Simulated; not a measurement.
**N$_{2}$: geometry relaxation**

- system: N$_{2}$
- method: RKS PBE0-D4/def2-TZVP

Figures and captions count atoms from 1; the log counts them from 0 in places.

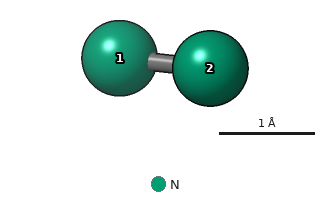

*The structure as given in the input (ball-and-stick view, seen at a tilt; atoms are numbered from 1 in the order of the input).*

Input:
```yaml
crystal:
  periodic: [false, false, false]
  atoms:
    - {symbol: N, position_ang: [0.515774, 0.147687, -2.325239]}
    - {symbol: N, position_ang: [0.248134, -0.304598, -3.279321]}
basis:
  gaussian: {orbitals: def2-TZVP}
hamiltonian: {xc: pbe0, dispersion: d4}
relax: {f_tol: 0.005, max_steps: 200}
```

Hardware: 4 threads of Arm Neoverse V2, 23 GiB of memory available, shared host.

Launched with:
```bash
dft run in.yaml --threads 4 --pin off --events-out ev --progress --plain --max-ram 9574MiB
```

What the program printed:
```
Functional definition: PBE0
  name "PBE0"
  cite "Adamo & Barone, J. Chem. Phys. 110, 6158 (1999) doi:10.1063/1.478522"
  cite "Perdew, Burke & Ernzerhof, Phys. Rev. Lett. 77, 3865 (1996) doi:10.1103/PhysRevLett.77.3865"
  parent pbe
  parameter a = 0.25
  parameter kappa = 0.804
  parameter beta = 0.06672455060314922
  exchange = (1 - a)*pbe_x(kappa = kappa, mu = beta*pi^2/3) + a*exact_x
  correlation = pbe_c(beta = beta)
310 factors; their error is unknown
mean field evaluation 1: about -2977.2096 eV, gradient 2.3e1 eV
mean field evaluation 2: about -2977.7434 eV, gradient 1.5e1 eV
mean field evaluation 4: about -2978.1695 eV, gradient 6.8e-2 eV
mean field evaluation 8: about -2978.1854 eV, gradient 3.4e-3 eV
mean field -2978.18540253 eV, -109.4462948566 hartree, gradient 3.9e-6 eV, S^2 0.000000; 0 other end points of the search recorded, 0 dependent functions left out
the calculation of the forces begins
reference -2978.18541825 eV, -109.4462954343 hartree; 7, 7 occupied and 55, 55 virtual orbitals, 310 factors
relax step   1: F+E_penalty+E_count = -2978.19339179 eV  Δ(F+E_penalty+E_count) = +0.000e0 eV  max|allowed force component| = 3.197e-2 eV/Å  Δτ_max = 0.0000 Å  (22 SCF iters, accepted)
these checks for a lower state are left out or cut short: starts, cluster_reference, orbital_swaps, neighbouring_geometries, increment
310 factors; their error is unknown
mean field evaluation 16: about -2978.1853 eV, gradient 2.5e-1 eV
mean field -2978.18540658 eV, -109.4462950054 hartree, gradient 4.7e-6 eV, S^2 0.000000; 0 other end points of the search recorded, 0 dependent functions left out
the calculation of the forces begins
reference -2978.18542230 eV, -109.4462955831 hartree; 7, 7 occupied and 55, 55 virtual orbitals, 310 factors
relax step   2: F+E_penalty+E_count = -2978.19339583 eV  Δ(F+E_penalty+E_count) = -4.043e-6 eV  max|allowed force component| = 5.945e-3 eV/Å  Δτ_max = 0.0001 Å  (28 SCF iters, accepted)
these checks for a lower state are left out or cut short: starts, cluster_reference, orbital_swaps, neighbouring_geometries, increment
310 factors; their error is unknown
mean field -2978.18540673 eV, -109.4462950107 hartree, gradient 4.7e-6 eV, S^2 0.000000; 0 other end points of the search recorded, 0 dependent functions left out
the calculation of the forces begins
reference -2978.18542245 eV, -109.4462955884 hartree; 7, 7 occupied and 55, 55 virtual orbitals, 310 factors
relax step   3: F+E_penalty+E_count = -2978.19339598 eV  Δ(F+E_penalty+E_count) = -1.450e-7 eV  max|allowed force component| = 3.184e-6 eV/Å  Δτ_max = 0.0000 Å  (28 SCF iters, accepted)
310 factors; their error is unknown
mean field evaluation 32: about -2978.1853 eV, gradient 2.5e-1 eV
```

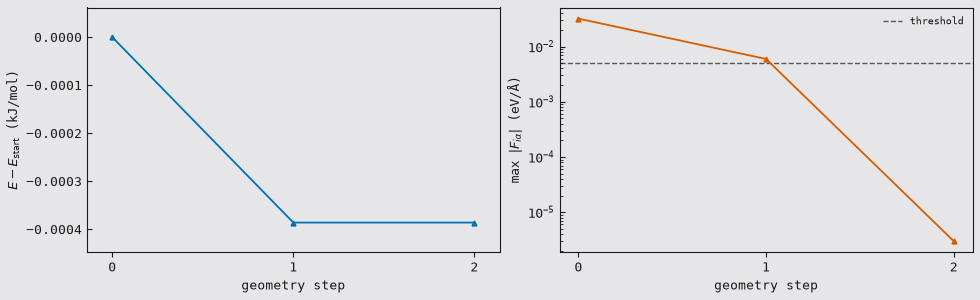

*Progress of the relaxation, step by step (the first geometry is step 0 here and step 1 in the log).*

After 2 geometry steps the energy has fallen by next to nothing (0.0 kJ/mol). The largest force component goes from 0.032 to under 0.0001 eV/Å. No atom moves by more than 0.005 Å after the best rigid fit.

```
mean field -2978.18540673 eV, -109.4462950107 hartree, gradient 4.7e-6 eV, S^2 0.000000; 1 other end points of the search recorded, 0 dependent functions left out
the calculation of the forces begins
reference -2978.18542245 eV, -109.4462955884 hartree; 7, 7 occupied and 55, 55 virtual orbitals, 310 factors
Total energy: -2978.19341170 eV, -109.4465891880 hartree
Atom 0 at     0.515802     0.147735    -2.325138 Å, force    -0.000001    -0.000002    -0.000003 eV/Å
Atom 1 at     0.248106    -0.304646    -3.279422 Å, force     0.000001     0.000002     0.000003 eV/Å
Dipole moment:     0.000000    -0.000000    -0.000000 e Å
```

Trajectory as extended XYZ (Å, eV, eV/Å), 3 frames, from step=1 to step=3:
```
2
Properties=species:S:1:pos:R:3:forces:R:3 step=1 energy=-2978.19339
N     0.5158    0.1477   -2.3252    0.0090   0.0152   0.0320
N     0.2481   -0.3046   -3.2793   -0.0090  -0.0152  -0.0320
2
Properties=species:S:1:pos:R:3:forces:R:3 step=2 energy=-2978.19340
N     0.5158    0.1477   -2.3251   -0.0017  -0.0028  -0.0059
N     0.2481   -0.3047   -3.2794    0.0017   0.0028   0.0059
2
Properties=species:S:1:pos:R:3:forces:R:3 step=3 energy=-2978.19340
N     0.5158    0.1477   -2.3251    0.0000   0.0000   0.0000
N     0.2481   -0.3046   -3.2794    0.0000   0.0000   0.0000
```

Summary:

```json
{"quantity": "outcome", "value": "converged"}
{"quantity": "total energy", "value": "−2978.1934 eV"}
{"quantity": "mean-field energy", "value": "−2978.1854 eV"}
{"quantity": "dispersion energy", "value": "−0.0080 eV"}
{"quantity": "SCF solution under orbital rotations", "value": "stable"}
{"quantity": "largest force (length of the vector) at the end", "value": "under 0.001 eV/Å"}
{"quantity": "dipole moment", "value": "0.00 D"}
{"quantity": "wall time", "value": "0.6 s (CPU time 1.7 s)"}
{"quantity": "peak memory", "value": "0.43 GiB"}
```
